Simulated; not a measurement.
The electronic bands computed for TiSe2 (model structure).

Computed with an electronic-structure code: DFT, PBE, plane-wave PAW, default files, scalar-relativistic, ground state. Settings: cutoff 420 eV, 7×7×1 k-mesh, Fermi-Dirac occupations, smearing width 0.05 eV, k spacing 0.3 Å⁻¹, paw, geometry relaxed. The program's warnings: structure snapped to symmetry and xc potential rough in thin density.

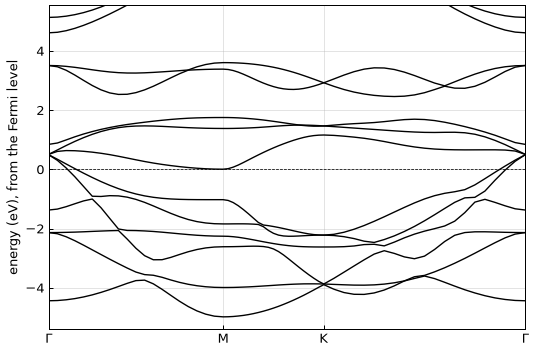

Electronic bands along the path.

Q: What are the main numbers here, and why do they look so?

Of the bands kept, 2 cross the Fermi level on this path. An even count of 44 valence electrons could fill 22 bands, but bands overlap in energy here, so the system is a metal.

The run (SCF and bands, PBE, TiSe2, 3 atoms, k-mesh 7×7×1, cutoff 420 eV) took 2.4 s on 4 threads of Arm Neoverse V1, shared host.

[Hosts, paths, dates, database ids (printed as entryN), source tags and the programs' standing remarks are cut or masked in the printed files.]
